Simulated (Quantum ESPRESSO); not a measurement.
# Carriers in SrO, part 2 of 5

How do electrons and holes move in SrO? Find the band edges, their curvature and the transport coefficients against doping.

Quantum ESPRESSO 7.5; DFT LDA, scalar-relativistic, plane waves, PseudoDojo norm-conserving pseudopotentials.

So far, gap on the ground-state mesh (eV): step 2 (a first look on a coarse mesh) 2.47.

## 3. Relaxation

Band edges move by tens of meV for each per cent of volume, so cell and ions are relaxed before anything is read from the bands.

Contents of relax.in:

```
 &control
    calculation='vc-relax',
    prefix='x',
    outdir='./tmp',
    pseudo_dir='./pseudo',
    tprnfor=.true.,
    tstress=.true.,
    forc_conv_thr=2.0d-05,
    etot_conv_thr=1.0d-07,
    nstep=40,
 /
 &system
    ibrav=0,
    nat=4,
    ntyp=2,
    ecutwfc=84.0,
    occupations='fixed',
    nbnd=18,
 /
 &electrons
    conv_thr=1.0d-11,
    mixing_beta=0.7,
    electron_maxstep=100,
 /
 &ions
 /
 &cell
    press_conv_thr=0.1,
 /
ATOMIC_SPECIES
 Sr     87.6200  Sr.upf
 O      15.9990  O.upf
CELL_PARAMETERS angstrom
     4.275465927    0.000000000    0.000000000
    -2.137732963    3.702662106    0.000000000
     0.000000000    0.000000000    5.155595000
ATOMIC_POSITIONS crystal
 Sr     0.333333333   0.666666667   0.938128000
 Sr     0.666666667   0.333333333   0.438128000
 O      0.333333333   0.666666667   0.436872000
 O      0.666666667   0.333333333   0.936872000
K_POINTS automatic
 6 6 6 0 0 0
```

On the command line:

```sh
> OMP_NUM_THREADS=1 mpirun -n 4 pw.x -nk 4 -in relax.in > relax.out
```

The program printed:

```text
[banner, memory and clock lines left out]
Program PWSCF v.7.5

     Message from routine setup:
     using ibrav=0 with symmetry is DISCOURAGED, use correct ibrav instead

     G-vector sticks info

     bravais-lattice index     =            0
     lattice parameter (alat)  =       8.0795  a.u.
     unit-cell volume          =     550.7734 (a.u.)^3
     number of atoms/cell      =            4
     number of atomic types    =            2
     number of electrons       =        32.00
     number of Kohn-Sham states=           18
     kinetic-energy cutoff     =      84.0000  Ry
     charge density cutoff     =     336.0000  Ry
     scf convergence threshold =      1.0E-11
     mixing beta               =       0.7000
     number of iterations used =            8  plain     mixing
     energy convergence thresh.=      1.0E-07
     force convergence thresh. =      2.0E-05
     press convergence thresh. =      1.0E-01
     Exchange-correlation= SLA  PW   NOGX NOGC
                           (   1   4   0   0   0   0   0)
     nstep                     =           40

     celldm(1)=   8.079460  celldm(2)=   0.000000  celldm(3)=   0.000000
     celldm(4)=   0.000000  celldm(5)=   0.000000  celldm(6)=   0.000000

     crystal axes: (cart. coord. in units of alat)
               a(1) = (   1.000000   0.000000   0.000000 )
               a(2) = (  -0.500000   0.866025   0.000000 )
               a(3) = (   0.000000   0.000000   1.205856 )

     reciprocal axes: (cart. coord. in units 2 pi/alat)
               b(1) = (  1.000000  0.577350 -0.000000 )
               b(2) = (  0.000000  1.154701  0.000000 )
               b(3) = (  0.000000 -0.000000  0.829287 )

     PseudoPot. # 1 for Sr read from file:
     ./pseudo/Sr.upf
     Pseudo is Norm-conserving + core correction, Zval = 10.0
     Using radial grid of 1812 points,  6 beta functions with:
                l(1) =   0
                l(2) =   0
                l(3) =   1
                l(4) =   1
                l(5) =   2
                l(6) =   2

     PseudoPot. # 2 for O  read from file:
     ./pseudo/O.upf
     Pseudo is Norm-conserving + core correction, Zval =  6.0
     Using radial grid of  926 points,  5 beta functions with:
                l(1) =   0
                l(2) =   0
                l(3) =   1
                l(4) =   1
                l(5) =   2

     atomic species   valence    mass     pseudopotential
     Sr               10.00    87.62000     Sr( 1.00)
     O                 6.00    15.99900     O ( 1.00)

     12 Sym. Ops. (no inversion) found ( 6 have fractional translation)

   Cartesian axes

     site n.     atom                  positions (alat units)
         1        Sr     tau(   1) = (  -0.0000000   0.5773503   1.1312470  )
         2        Sr     tau(   2) = (   0.5000000   0.2886751   0.5283192  )
         3        O      tau(   3) = (  -0.0000000   0.5773503   0.5268046  )
         4        O      tau(   4) = (   0.5000000   0.2886751   1.1297325  )

     number of k points=    28
                       cart. coord. in units 2pi/alat
        k(    1) = (   0.0000000   0.0000000   0.0000000), wk =   0.0092593
        k(    2) = (   0.0000000   0.0000000   0.1382144), wk =   0.0185185
        k(    3) = (   0.0000000   0.0000000   0.2764289), wk =   0.0185185
        k(    4) = (   0.0000000   0.0000000  -0.4146433), wk =   0.0092593
        k(    5) = (   0.0000000   0.1924501   0.0000000), wk =   0.0555556
        k(    6) = (   0.0000000   0.1924501   0.1382144), wk =   0.1111111
        k(    7) = (   0.0000000   0.1924501   0.2764289), wk =   0.1111111
        k(    8) = (   0.0000000   0.1924501  -0.4146433), wk =   0.0555556
        k(    9) = (   0.0000000   0.3849002   0.0000000), wk =   0.0555556
        k(   10) = (   0.0000000   0.3849002   0.1382144), wk =   0.1111111
        k(   11) = (   0.0000000   0.3849002   0.2764289), wk =   0.1111111
        k(   12) = (   0.0000000   0.3849002  -0.4146433), wk =   0.0555556
        k(   13) = (   0.0000000  -0.5773503   0.0000000), wk =   0.0277778
        k(   14) = (   0.0000000  -0.5773503   0.1382144), wk =   0.0555556
        k(   15) = (   0.0000000  -0.5773503   0.2764289), wk =   0.0555556
        k(   16) = (   0.0000000  -0.5773503  -0.4146433), wk =   0.0277778
[...]
Dense  grid:    57291 G-vectors     FFT dimensions: (  48,  48,  60)

     Initial potential from superposition of free atoms

     starting charge      31.9858, renormalised to      32.0000
     Starting wfcs are   18 randomized atomic wfcs

     per-process dynamical memory:    52.1 Mb

     Self-consistent Calculation

     iteration #  1     ecut=    84.00 Ry     beta= 0.70
     Davidson diagonalization with overlap
     ethr =  1.00E-02,  avg # of iterations =  5.4

     total energy              =    -202.75441678 Ry
     estimated scf accuracy    <       1.59679718 Ry

     iteration #  2     ecut=    84.00 Ry     beta= 0.70
     Davidson diagonalization with overlap
     ethr =  4.99E-03,  avg # of iterations =  4.5

     total energy              =    -202.56573061 Ry
     estimated scf accuracy    <       5.76640010 Ry

     iteration #  3     ecut=    84.00 Ry     beta= 0.70
     Davidson diagonalization with overlap
     ethr =  4.99E-03,  avg # of iterations =  3.8

     total energy              =    -203.60142085 Ry
     estimated scf accuracy    <       0.03460767 Ry

     iteration #  4     ecut=    84.00 Ry     beta= 0.70
     Davidson diagonalization with overlap
     ethr =  1.08E-04,  avg # of iterations =  2.9

     total energy              =    -203.60822666 Ry
     estimated scf accuracy    <       0.00527119 Ry

     iteration #  5     ecut=    84.00 Ry     beta= 0.70
     Davidson diagonalization with overlap
     ethr =  1.65E-05,  avg # of iterations =  2.8

     total energy              =    -203.60844830 Ry
     estimated scf accuracy    <       0.00116611 Ry

     iteration #  6     ecut=    84.00 Ry     beta= 0.70
     Davidson diagonalization with overlap
     ethr =  3.64E-06,  avg # of iterations =  3.1

     total energy              =    -203.60843566 Ry
     estimated scf accuracy    <       0.00025742 Ry

     iteration #  7     ecut=    84.00 Ry     beta= 0.70
     Davidson diagonalization with overlap
     ethr =  8.04E-07,  avg # of iterations =  3.5

     total energy              =    -203.60850835 Ry
     estimated scf accuracy    <       0.00002811 Ry

     iteration #  8     ecut=    84.00 Ry     beta= 0.70
     Davidson diagonalization with overlap
     ethr =  8.78E-08,  avg # of iterations =  2.0

     total energy              =    -203.60850764 Ry
[...]
3        O      tau(   3) = (  -0.0000000   0.5653712   0.5163906  )
         4        O      tau(   4) = (   0.4896258   0.2826856   1.1065411  )

     number of k points=    28
                       cart. coord. in units 2pi/alat
[...]
k(   21) = (   0.1701980   0.4913193  -0.0000000), wk =   0.1111111
        k(   22) = (   0.1701980   0.4913193   0.1412069), wk =   0.2222222
        k(   23) = (   0.1701980   0.4913193   0.2824138), wk =   0.2222222
        k(   24) = (   0.1701980   0.4913193  -0.4236207), wk =   0.1111111
        k(   25) = (   0.3403960   0.5895831  -0.0000000), wk =   0.0185185
        k(   26) = (   0.3403960   0.5895831   0.1412069), wk =   0.0370370
        k(   27) = (   0.3403960   0.5895831   0.2824138), wk =   0.0370370
        k(   28) = (   0.3403960   0.5895831  -0.4236207), wk =   0.0185185

     Dense  grid:    53707 G-vectors     FFT dimensions: (  48,  48,  60)

     Initial potential from superposition of free atoms

     starting charge      31.9858, renormalised to      32.0000
     Starting wfcs are   18 randomized atomic wfcs

     per-process dynamical memory:    53.2 Mb

     Self-consistent Calculation

[...]
c_bands:  1 eigenvalues not converged
     c_bands:  1 eigenvalues not converged
     c_bands:  1 eigenvalues not converged
     c_bands:  1 eigenvalues not converged
[...]
total energy              =    -203.61413797 Ry
[...]
iteration #  9     ecut=    84.00 Ry     beta= 0.70
     Davidson diagonalization with overlap
     ethr =  9.19E-10,  avg # of iterations =  4.0

     total energy              =    -203.61413817 Ry
     estimated scf accuracy    <       0.00000010 Ry

     iteration # 10     ecut=    84.00 Ry     beta= 0.70
     Davidson diagonalization with overlap
     ethr =  3.08E-10,  avg # of iterations =  2.0

     total energy              =    -203.61413818 Ry
     estimated scf accuracy    <          6.1E-09 Ry

     iteration # 11     ecut=    84.00 Ry     beta= 0.70
     Davidson diagonalization with overlap
     ethr =  1.90E-11,  avg # of iterations =  3.9

     total energy              =    -203.61413818 Ry
     estimated scf accuracy    <          2.0E-09 Ry

     iteration # 12     ecut=    84.00 Ry     beta= 0.70
     Davidson diagonalization with overlap
     ethr =  6.10E-12,  avg # of iterations =  2.5

     total energy              =    -203.61413818 Ry
     estimated scf accuracy    <          2.0E-10 Ry

     iteration # 13     ecut=    84.00 Ry     beta= 0.70
     Davidson diagonalization with overlap
     ethr =  6.24E-13,  avg # of iterations =  2.0

     total energy              =    -203.61413818 Ry
     estimated scf accuracy    <          3.7E-11 Ry

     iteration # 14     ecut=    84.00 Ry     beta= 0.70
     Davidson diagonalization with overlap
     ethr =  1.16E-13,  avg # of iterations =  1.6

     total energy              =    -203.61413818 Ry
     estimated scf accuracy    <          2.5E-11 Ry

     iteration # 15     ecut=    84.00 Ry     beta= 0.70
     Davidson diagonalization with overlap
     ethr =  1.00E-13,  avg # of iterations =  2.0

     total energy              =    -203.61413818 Ry
     estimated scf accuracy    <          2.9E-12 Ry

     iteration # 16     ecut=    84.00 Ry     beta= 0.70
     Davidson diagonalization with overlap
     ethr =  1.00E-13,  avg # of iterations =  1.0

     End of self-consistent calculation

          k = 0.0000 0.0000 0.0000 (  6723 PWs)   bands (ev):

[...]
k =-0.0000-0.0000 0.1412 (  6718 PWs)   bands (ev):

[...]
k =-0.0000-0.0000 0.2824 (  6748 PWs)   bands (ev):

[...]
k = 0.0000 0.0000-0.4236 (  6736 PWs)   bands (ev):

[...]
k =-0.0000 0.1965-0.0000 (  6710 PWs)   bands (ev):

[...]
k =-0.0000 0.1965 0.1412 (  6727 PWs)   bands (ev):

[...]
k =-0.0000 0.1965 0.2824 (  6755 PWs)   bands (ev):

[...]
k =-0.0000 0.1965-0.4236 (  6732 PWs)   bands (ev):

[...]
k =-0.0000 0.3931-0.0000 (  6716 PWs)   bands (ev):

[...]
k =-0.0000 0.3931 0.1412 (  6741 PWs)   bands (ev):

[...]
k =-0.0000 0.3931 0.2824 (  6727 PWs)   bands (ev):

[...]
k =-0.0000 0.3931-0.4236 (  6736 PWs)   bands (ev):

[...]
k = 0.0000-0.5896 0.0000 (  6692 PWs)   bands (ev):

[...]
k = 0.0000-0.5896 0.1412 (  6712 PWs)   bands (ev):

[...]
k = 0.0000-0.5896 0.2824 (  6712 PWs)   bands (ev):

[...]
k = 0.0000-0.5896-0.4236 (  6724 PWs)   bands (ev):

[...]
k = 0.1702 0.2948-0.0000 (  6737 PWs)   bands (ev):

[...]
k = 0.1702 0.2948 0.1412 (  6720 PWs)   bands (ev):

[...]
k = 0.1702 0.2948 0.2824 (  6729 PWs)   bands (ev):

[...]
k = 0.1702 0.2948-0.4236 (  6756 PWs)   bands (ev):

[...]
k = 0.1702 0.4913-0.0000 (  6714 PWs)   bands (ev):

[...]
10.2616  10.2954

          k = 0.1702 0.4913 0.1412 (  6714 PWs)   bands (ev):

[...]
10.3940  10.5162

          k = 0.1702 0.4913 0.2824 (  6707 PWs)   bands (ev):

[...]
10.6589  10.9622

          k = 0.1702 0.4913-0.4236 (  6714 PWs)   bands (ev):

[...]
10.9648  10.9648

          k = 0.3404 0.5896-0.0000 (  6732 PWs)   bands (ev):

   -25.5355 -25.5355  -9.7158  -9.7158  -8.2311  -7.8219  -7.8219  -7.5793
    -6.2430  -6.2430   5.2492   5.2492   5.9278   5.9350   5.9350   6.2076
     9.8135   9.8431

          k = 0.3404 0.5896 0.1412 (  6699 PWs)   bands (ev):

   -25.5349 -25.5349  -9.8489  -9.8489  -8.1899  -7.6668  -7.6668  -7.6257
    -6.1846  -6.1846   5.1466   5.1466   5.6765   5.6765   5.9140   6.1293
     9.9462  10.0822

          k = 0.3404 0.5896 0.2824 (  6672 PWs)   bands (ev):

   -25.5335 -25.5335 -10.0658 -10.0658  -8.0758  -7.7503  -7.4260  -7.4260
    -6.0397  -6.0397   4.7677   4.7677   5.3850   5.3850   5.8912   5.9893
    10.2287  10.5524

          k = 0.3404 0.5896-0.4236 (  6690 PWs)   bands (ev):

   -25.5328 -25.5328 -10.1582 -10.1582  -7.9157  -7.9157  -7.3323  -7.3323
    -5.9522  -5.9522   4.5222   4.5222   5.3140   5.3140   5.9037   5.9037
    10.5589  10.5589

     highest occupied, lowest unoccupied level (ev):     6.2436    8.8978

!    total energy              =    -203.61413818 Ry
     estimated scf accuracy    <          4.5E-14 Ry

     The total energy is the sum of the following terms:
     one-electron contribution =     -54.21385210 Ry
     hartree contribution      =      42.98218194 Ry
     xc contribution           =     -50.17857579 Ry
     ewald contribution        =    -142.20389223 Ry

     convergence has been achieved in  16 iterations

     Forces acting on atoms (cartesian axes, Ry/au):

     atom    1 type  1   force =    -0.00000000   -0.00000000    0.00000691
     atom    2 type  1   force =    -0.00000000   -0.00000000    0.00000691
     atom    3 type  2   force =     0.00000000    0.00000000   -0.00000691
     atom    4 type  2   force =    -0.00000000   -0.00000000   -0.00000691

     Total force =     0.000014     Total SCF correction =     0.000000

     Computing stress (Cartesian axis) and pressure

          total   stress  (Ry/bohr**3)                   (kbar)     P=       -0.17
  -0.00000101   0.00000000   0.00000000           -0.15        0.00        0.00
   0.00000000  -0.00000101   0.00000000            0.00       -0.15        0.00
   0.00000000   0.00000000  -0.00000150            0.00        0.00       -0.22

     XML data file, charge density, pseudopotentials, collected wavefunctions
```

The job ended after 2.4 min (4 MPI ranks of Arm Neoverse V2, shared host; peak memory 0.11 GiB).

The steps of the relaxation:

```csv
step,energy less that of the first step (eV),largest force (eV/Å),volume (Å³)
1,0.0000,0.0104,81.62
2,-0.0464,0.0117,79.70
3,-0.0767,0.0122,76.84
4,-0.0769,0.0109,76.60
5,-0.0769,0.0096,76.60
6,-0.0769,0.0077,76.60
7,-0.0770,0.0045,76.60
8,-0.0770,0.0030,76.60
9,-0.0770,0.0019,76.60
10,-0.0770,0.0007,76.61
11,-0.0770,0.0002,76.61
12,-0.0766,0.0002,76.61
```

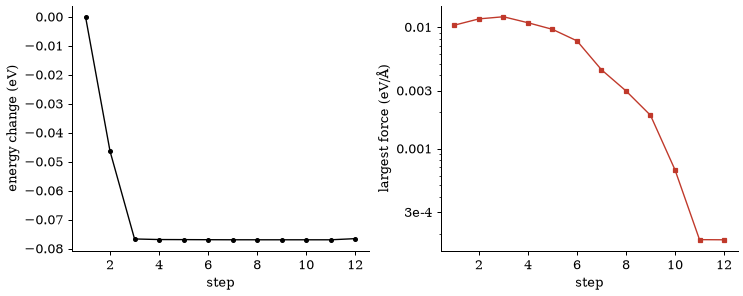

Energy and largest force along the relaxation.

```csv
cell as run,before,after,change
a (Å),4.275,4.187,-2.1 %
b (Å),4.275,4.187,-2.1 %
c (Å),5.156,5.046,-2.1 %
volume (Å³/atom),20.40,19.15,-6.1 %
```

This step gave:

```
free energy                  : -2770.3115 eV
energy per atom              : -692.5779 eV
volume per atom              : 19.15 Å³
pressure                     : -0.01733 GPa
gap on the ground-state mesh : 2.654 eV
```

The relaxation ends with a largest force of 1.8e-4 eV/Å.

[end of part 2 of 5]

[Launcher and loader lines and one remark on files are left out of these logs.]

[Logs are printed without paths, hosts, clocks, repeated set-up lines and the standing remarks that a program may print on its own settings, such as how far it seeks lower states.]

[Hosts, paths, dates, database ids (printed as entryN), source tags and the programs' standing remarks are cut or masked in the printed files.]
